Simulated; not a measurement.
# Al2O3 (R-3c):Y_Al, thermodynamic levels from a 80-atom cell

Wanted: the transition levels of a substitutional impurity in Al2O3 (R-3c), from a cell of 80 host atoms with 1 Al taken out and 1 Y put in.

Main program and level: unnamed code; place-levels on PBEsol runs: charge-transition levels and formation energies with image-charge correction and potential alignment at the atomic sites; PAW set soft_1.

**Measured values to reproduce.**

“Multi-petahertz electron interference in Cr:Al2O3 solid-state material” (2018, pmc:5906618) quotes from earlier work for Al2O3, alpha (corundum) (high-purity reference sample): band gap (optical band gap of host from absorption) 8.7 eV [literature value quoted for a high-purity sample; optical absorption edge, temperature …].

## Step 1: The starting structure

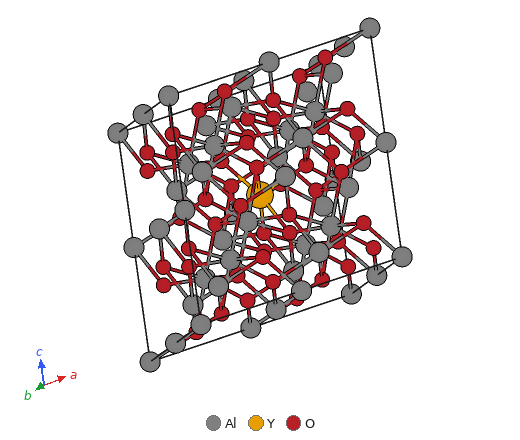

Start, viewed slightly off an axis; aluminium grey, yttrium orange, oxygen red. Bonds to atoms that aren't drawn are left out. Some periodic images of atoms are drawn too.

The cell holds 80 atoms: 31 Al, 1 Y and 48 O. Its edges and angles: a = 10.278 Å, b = 10.278 Å, c = 10.278 Å, α = 55.3°, β = 55.3°, γ = 55.3°. It derives from Al2O3 (space group R-3c). Nearest the centre at fractional (0.426, 0.426, 0.426): Y2 at 0.00 Å, O49 at 1.86 Å, O20 at 1.86 Å, O26 at 1.86 Å, O47 at 1.97 Å, O25 at 1.97 Å, O18 at 1.97 Å, Al1 at 2.66 Å.

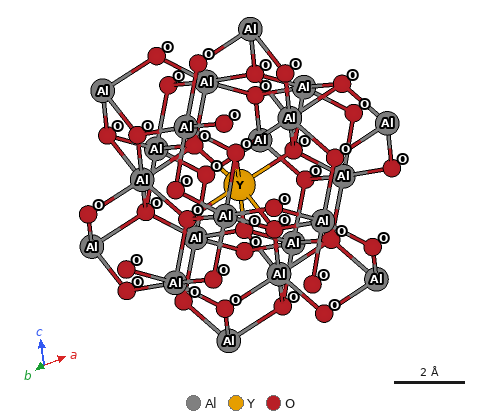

The atoms within 5 Å of the centre.

Screening for the image-charge correction: ε∞ = (3.29, 3.29, 3.26), ε0 = (9.66, 9.66, 11.75), from a response run on this crystal (DFPT, PBEsol) at that run's own cell.

The cell's shortest repeat is 9.5 Å.

## Step 2: What was run first

A transition level is the Fermi level at which two charge states cost the same, so each charge needs its own total energy, at its own relaxed structure.

Random displacements of about 0.05 Å break the site symmetry at the start, so that the relaxation can reach a distorted minimum if there is one. Forces are taken at one point at (¼, ¼, ¼). The cell holds 1 electron more than the neutral one, with a uniform background that keeps it neutral on the whole. The electron count is odd, so at least one spin is unpaired; this run locks the moment at 1 μB.

The sampling was tested on the host first: at the k-points planned (1x1x1 shifted 0.25 0.25 0.25) its energy lies 0.004 eV an atom from the dense-mesh value, under the bound of 0.02 eV set for this test; that bounds the host's error, not the defect's.

One of the inputs; charge, spin and start change from state to state.

The input, qm1_M1.relax/input.yaml:

```yaml
crystal:
  lattice:
    - [4.77330533, 2.75586912, 8.67524507]
    - [-4.77330533, 2.75586912, 8.67524507]
    - [0.0, -5.51173823, 8.67524507]
  atoms:
    - { symbol: Al, position: [0.3239766, 0.3239766, 0.3239766] }
    - { symbol: "Y", position: [0.4260234, 0.4260234, 0.4260234] }
    - { symbol: Al, position: [0.0739766, 0.0739766, 0.0739766] }
    - { symbol: Al, position: [0.1760234, 0.1760234, 0.1760234] }
    - { symbol: O, position: [0.22208415, 0.02791585, 0.375] }
    - { symbol: O, position: [0.47208415, 0.125, 0.27791585] }
    - { symbol: O, position: [0.02791585, 0.375, 0.22208415] }
    - { symbol: O, position: [0.375, 0.22208415, 0.02791585] }
    - { symbol: O, position: [0.125, 0.27791585, 0.47208415] }
    - { symbol: O, position: [0.27791585, 0.47208415, 0.125] }
    - { symbol: Al, position: [0.3239766, 0.3239766, 0.8239766] }
    - { symbol: Al, position: [0.4260234, 0.4260234, 0.9260234] }
    - { symbol: Al, position: [0.0739766, 0.0739766, 0.5739766] }
    - { symbol: Al, position: [0.1760234, 0.1760234, 0.6760234] }
    - { symbol: O, position: [0.22208415, 0.02791585, 0.875] }
    - { symbol: O, position: [0.47208415, 0.125, 0.77791585] }
    - { symbol: O, position: [0.02791585, 0.375, 0.72208415] }
    - { symbol: O, position: [0.375, 0.22208415, 0.52791585] }
    - { symbol: O, position: [0.125, 0.27791585, 0.97208415] }
    - { symbol: O, position: [0.27791585, 0.47208415, 0.625] }
    - { symbol: Al, position: [0.3239766, 0.8239766, 0.3239766] }
    - { symbol: Al, position: [0.4260234, 0.9260234, 0.4260234] }
    - { symbol: Al, position: [0.0739766, 0.5739766, 0.0739766] }
    - { symbol: Al, position: [0.1760234, 0.6760234, 0.1760234] }
    - { symbol: O, position: [0.22208415, 0.52791585, 0.375] }
    - { symbol: O, position: [0.47208415, 0.625, 0.27791585] }
    - { symbol: O, position: [0.02791585, 0.875, 0.22208415] }
    - { symbol: O, position: [0.375, 0.72208415, 0.02791585] }
    - { symbol: O, position: [0.125, 0.77791585, 0.47208415] }
    - { symbol: O, position: [0.27791585, 0.97208415, 0.125] }
    - { symbol: Al, position: [0.3239766, 0.8239766, 0.8239766] }
    - { symbol: Al, position: [0.4260234, 0.9260234, 0.9260234] }
    - { symbol: Al, position: [0.0739766, 0.5739766, 0.5739766] }
    - { symbol: Al, position: [0.1760234, 0.6760234, 0.6760234] }
    - { symbol: O, position: [0.22208415, 0.52791585, 0.875] }
    - { symbol: O, position: [0.47208415, 0.625, 0.77791585] }
    - { symbol: O, position: [0.02791585, 0.875, 0.72208415] }
    - { symbol: O, position: [0.375, 0.72208415, 0.52791585] }
    - { symbol: O, position: [0.125, 0.77791585, 0.97208415] }
    - { symbol: O, position: [0.27791585, 0.97208415, 0.625] }
    - { symbol: Al, position: [0.8239766, 0.3239766, 0.3239766] }
    - { symbol: Al, position: [0.9260234, 0.4260234, 0.4260234] }
    - { symbol: Al, position: [0.5739766, 0.0739766, 0.0739766] }
    - { symbol: Al, position: [0.6760234, 0.1760234, 0.1760234] }
    - { symbol: O, position: [0.72208415, 0.02791585, 0.375] }
    - { symbol: O, position: [0.97208415, 0.125, 0.27791585] }
    - { symbol: O, position: [0.52791585, 0.375, 0.22208415] }
    - { symbol: O, position: [0.875, 0.22208415, 0.02791585] }
    - { symbol: O, position: [0.625, 0.27791585, 0.47208415] }
    - { symbol: O, position: [0.77791585, 0.47208415, 0.125] }
    - { symbol: Al, position: [0.8239766, 0.3239766, 0.8239766] }
    - { symbol: Al, position: [0.9260234, 0.4260234, 0.9260234] }
    - { symbol: Al, position: [0.5739766, 0.0739766, 0.5739766] }
    - { symbol: Al, position: [0.6760234, 0.1760234, 0.6760234] }
[... 6 lines left out ...]
    - { symbol: Al, position: [0.8239766, 0.8239766, 0.3239766] }
    - { symbol: Al, position: [0.9260234, 0.9260234, 0.4260234] }
    - { symbol: Al, position: [0.5739766, 0.5739766, 0.0739766] }
    - { symbol: Al, position: [0.6760234, 0.6760234, 0.1760234] }
[... 4 lines left out ...]
    - { symbol: O, position: [0.625, 0.77791585, 0.47208415] }
    - { symbol: O, position: [0.77791585, 0.97208415, 0.125] }
    - { symbol: Al, position: [0.8239766, 0.8239766, 0.8239766] }
    - { symbol: Al, position: [0.9260234, 0.9260234, 0.9260234] }
    - { symbol: Al, position: [0.5739766, 0.5739766, 0.5739766] }
    - { symbol: Al, position: [0.6760234, 0.6760234, 0.6760234] }
    - { symbol: O, position: [0.72208415, 0.52791585, 0.875] }
    - { symbol: O, position: [0.97208415, 0.625, 0.77791585] }
    - { symbol: O, position: [0.52791585, 0.875, 0.72208415] }
    - { symbol: O, position: [0.875, 0.72208415, 0.52791585] }
    - { symbol: O, position: [0.625, 0.77791585, 0.97208415] }
    - { symbol: O, position: [0.77791585, 0.97208415, 0.625] }
  host:
    repeats: [2, 2, 2]
    atoms:
      - { symbol: Al, position: [0.6479532, 0.6479532, 0.6479532] }
      - { symbol: Al, position: [0.8520468, 0.8520468, 0.8520468] }
      # ... 8 more atoms of the perfect host
total_charge: -1
basis:
  ecutwfc: 420
  xc_grid: 2
hamiltonian:
  xc: pbesol
  pseudopotentials: { kind: paw, paw: { folder: soft_1 }, xc_functional: pbe }
kpoints:
  mp_grid: { grid: [1, 1, 1], shift: [0.25, 0.25, 0.25] }
magnetization:
  spin_polarized: true
  initial_magnetization: 1
  spin_locking: { lock_magnetization: hard }
scf:
  occupations: { method: fixed }
  max_iter: 60
output:
  forces: true
  charged_corrections:
    epsilon: [3.29, 3.29, 3.26]
    static_epsilon: [9.66, 9.66, 11.75]
    defect_position: [0.426023, 0.426023, 0.426023]
relax:
  f_tol: 0.02
  max_steps: 80
  random_displacement: { amplitude: 0.05, seed: 467 }
checkpoint:
  write: "../qm1_M1.relax.run"
  compress: false
  write_wavefunctions: true
  write_every: 100000
```

On the command line:

```bash
dft run input.yaml --threads 4 --pin off --max-ram 7536MiB --backend cpu --events-out ev --progress --plain --runs-dir out
```

Defect states can disperse in a cell of this size, so the energy is taken again at a 2×2×2 shifted mesh, on the relaxed structure.

The run of this state that the levels use, under PBEsol:

The input, qm1_M1.point/input.yaml:

```yaml
crystal:
  checkpoint: "../qm1_M1.relax.run"
  host: checkpoint
total_charge: -1
basis:
  ecutwfc: 420
  xc_grid: 2
hamiltonian:
  xc: pbesol
  pseudopotentials: { kind: paw, paw: { folder: soft_1 }, xc_functional: pbe }
kpoints:
  mp_grid: { grid: [2, 2, 2], shift: [0.5, 0.5, 0.5] }
magnetization:
  spin_polarized: true
  initial_magnetization: 1
  spin_locking: { lock_magnetization: hard }
scf:
  occupations: { method: fermi_dirac, width: 0.01 }
  max_iter: 60
output:
  forces: true
  eigenvalues: true
  charged_corrections:
    epsilon: [3.29, 3.29, 3.26]
    static_epsilon: [9.66, 9.66, 11.75]
    defect_position: [0.426023, 0.426023, 0.426023]
  eigenstates: { localisation: true }
  populations: true
  efg: {}
  band_densities: [{ bands: [v1, v1] }, { bands: [c1, c1] }]
  write_density: true
  write_potential: true
  volumetric_format: npy
  elf: true
checkpoint:
  read: "../qm1_M1.relax.run"
  write: "../qm1_M1.point.run"
  compress: false
  write_wavefunctions: false
  write_every: 100000
```

Relaxations under PBEsol at one point at (¼, ¼, ¼); times on 4 threads of AMD EPYC 7571, shared host:

| charge | moment (μB) | occupations | outcome | steps | largest displacement against the far atoms (Å) | time |
| --- | --- | --- | --- | --- | --- | --- |
| −1 | 1 | fixed | converged | 6 | 0.33 | 4.9 min |
| 0 | 0 | fixed | converged | 6 | 0.32 | 2.7 min |
| +1 | 1 | fixed | converged | 7 | 0.34 | 8 min |

Single points under PBEsol at a 2×2×2 shifted mesh; times on 4 threads of AMD EPYC 7571, shared host:

| charge | moment (μB) | occupations | outcome | time |
| --- | --- | --- | --- | --- |
| −1 | 1 | fermi-dirac | converged | 7.5 min |
| 0 | 0 | fermi-dirac | converged | 3.2 min |
| +1 | 1 | fermi-dirac | converged | 7 min |

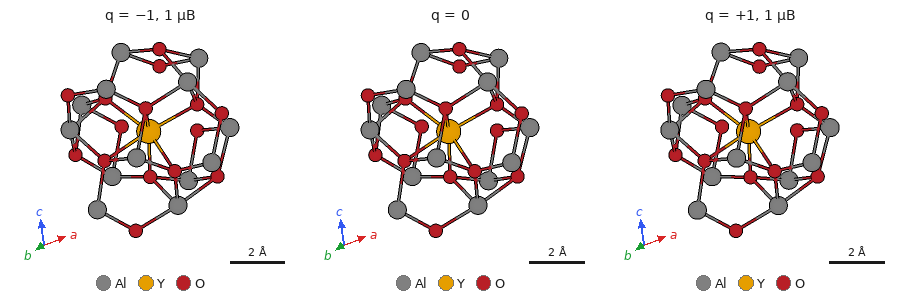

The structures near the centre after relaxation with PBEsol, by charge.

Distances (Å) from Y2 to the nearest atoms after relaxation with PBEsol:

| charge | moment (μB) | 1. | 2. | 3. | 4. | 5. | 6. |
| --- | --- | --- | --- | --- | --- | --- | --- |
| −1 | 1 | O 2.06 | O 2.06 | O 2.06 | O 2.29 | O 2.29 | O 2.29 |
| 0 | 0 | O 2.06 | O 2.06 | O 2.06 | O 2.29 | O 2.29 | O 2.29 |
| +1 | 1 | O 2.07 | O 2.07 | O 2.07 | O 2.28 | O 2.28 | O 2.28 |

## Step 3: Levels against the band edges, PBEsol

A charged cell interacts with its images and the background, and its potential has another zero than the host's. place-levels removes the first by a point-charge model, screened by the static dielectric constant since the ions have relaxed around the charge, and the second by comparing potentials at atoms far from the defect.

The host is a run of the defect-free crystal in the same cutoffs, grids and k-points, so that basis and sampling errors cancel in part in the differences. The host is run in a cell of 10 atoms on a matching mesh. Its band edges are searched through the zone by a band path, so the gap is smaller than, or equal to, that on the mesh. Chemical potentials are energies per atom of Al (fcc) and Y (hcp), run with the same functional and cutoff.

The input, levels.point.yaml:

```yaml
host:
  run: host.point.run
states: [qm1_M1.point.run, q0.point.run, qp1_M1.point.run]
geometry_from:
  qm1_M1.point.run: qm1_M1.relax.run
  q0.point.run: q0.relax.run
  qp1_M1.point.run: qp1_M1.relax.run
  host.point.run: host.relax.run
chemical_potentials:
  Al:
    energy: -524.554572
    dataset: <sha256 of the dataset>
  "Y":
    energy: -3795.090869
    dataset: "<sha256 of the dataset>"
epsilon: [3.29, 3.29, 3.26]
static_epsilon: [9.66, 9.66, 11.75]
vertical:
  - { from: qm1_M1.point.run, to: qm1_M1.point_neutral.run }
  - { from: qp1_M1.point.run, to: qp1_M1.point_neutral.run }
```

On the command line:

```bash
dft place-levels levels.point.yaml -- --threads 4 --pin off --max-ram 7536MiB
```

Numbers of over 12 decimals in the logs are rounded to 6 here.

Output:

```text
[... repeated set-up lines and file paths are left out, and long positions are rounded to six places ...]
(+1/0) 0.000 eV above the valence edge (-0.031 eV without the band-filling correction), 6.038 eV under the conduction edge
(0/-1) 6.041 eV above the valence edge (+7.137 eV without the band-filling correction), in the conduction band
formation energy of charge +1: +0.925 eV with the Fermi level at the valence edge
formation energy of charge 0: +0.925 eV with the Fermi level at the valence edge
formation energy of charge -1: +6.966 eV with the Fermi level at the valence edge
vertical -1 to 0: no energy, since no alignment is typed
  the change from vertical[0].from (qm1_M1.point.run) to vertical[0].to (qm1_M1.point_neutral.run): by its potential at epsilon [3.29, 3.29, 3.26] it stands at 0.482 0.483 0.481, with an rms radius of about 3.7 Å (2.1 2.1 2.1 Å across the planes of the cell's [...]
vertical +1 to 0: no energy, since no alignment is typed
  the change from vertical[1].from (qp1_M1.point.run) to vertical[1].to (qp1_M1.point_neutral.run): by its potential at epsilon [3.29, 3.29, 3.26] it stands at 0.561 0.581 0.592, with an rms radius of about 4.0 Å (2.3 2.2 2.4 Å across the planes of the cell's [...]
  edges by pbesol, gap 6.038 eV; the host is sampled to repeats of 19.09 Å
  the defect's cells are sampled to repeats of 19.09 Å, like sampling
  charge +1: -47108.2495 eV with its correction of +0.467 eV, at epsilon [9.66, 9.66, 11.75], aligned at sites: +0.2378 eV, mean over 29 atomic sites at or beyond 4.77 Å from the defect at [0.4260, 0.4260, 0.4260], with +0.000000 for the charge's moments and [...]
  states[2] (qp1_M1.point.run): levels filled in part (TS 0.005 eV): its energy is of no whole electron's
  charge 0: +0.000 eV for its dipole among its images, +0.000 omitted
  charge -1: -47086.1328 eV with its correction of -0.106 eV, at epsilon [9.66, 9.66, 11.75], aligned at sites: +0.3350 eV, mean over 29 atomic sites at or beyond 4.77 Å from the defect at [0.4260, 0.4260, 0.4260], with +0.000000 for the charge's moments and [...]
  of states[2] (qp1_M1.point.run): it parts from the run at its places by a charge that spreads by about 2.4 Å along one vector (1.4 Å or more is wide), by its potential at epsilon [3.29, 3.29, 3.26], taken for that of held ions (one typed too small widens [...]
  of states[1] (q0.point.run): its alignment with the host at atomic sites is doubtful: the mean over the far sites moves by -0.0841 eV from their farther parts to their nearer, more than 0.05 eV. [...]
  of states[0] (qm1_M1.point.run): it parts from the run at its places by a charge that spreads by about 2.1 Å along one vector (1.4 Å or more is wide), by its potential at epsilon [3.29, 3.29, 3.26], taken for that of held ions (one typed too small widens [...]
  of vertical[0].from (qm1_M1.point.run): its displacements don't fall off away from the defect: farther atoms stand 0.019 Å off the host's places. [...]
  of vertical[0].to (qm1_M1.point_neutral.run): its displacements don't fall off away from the defect: farther atoms stand 0.019 Å off the host's places. [...]
  vertical[1].from (qp1_M1.point.run): levels filled in part (TS 0.005 eV): its energy is of no whole electron's
  of vertical[1].from (qp1_M1.point.run): its displacements don't fall off away from the defect: farther atoms stand 0.019 Å off the host's places. [...]
  of vertical[1].to (qp1_M1.point_neutral.run): its displacements don't fall off away from the defect: farther atoms stand 0.019 Å off the host's places. [...]
```

The job ended after 0.85 s (4 threads of AMD EPYC 7571, shared host).

(Part 1 of 2 ends here.)

[Logs are printed without paths, hosts, clocks, repeated set-up lines and the standing remarks that a program may print on its own settings, such as how far it seeks lower states.]

[Hosts, paths, dates, database ids (printed as entryN), source tags and the programs' standing remarks are cut or masked in the printed files.]

[Where a table of states has a column of steps, it counts the stored structures, which are thinned; the runs took as many ionic steps or more.]

[A defect's name tells the site on which it was built; relaxed atoms can leave that site.]

[For some hosts the program warned that the k-mesh of the response run may be too coarse for force constants and the static dielectric constant; such warnings are not shown here.]
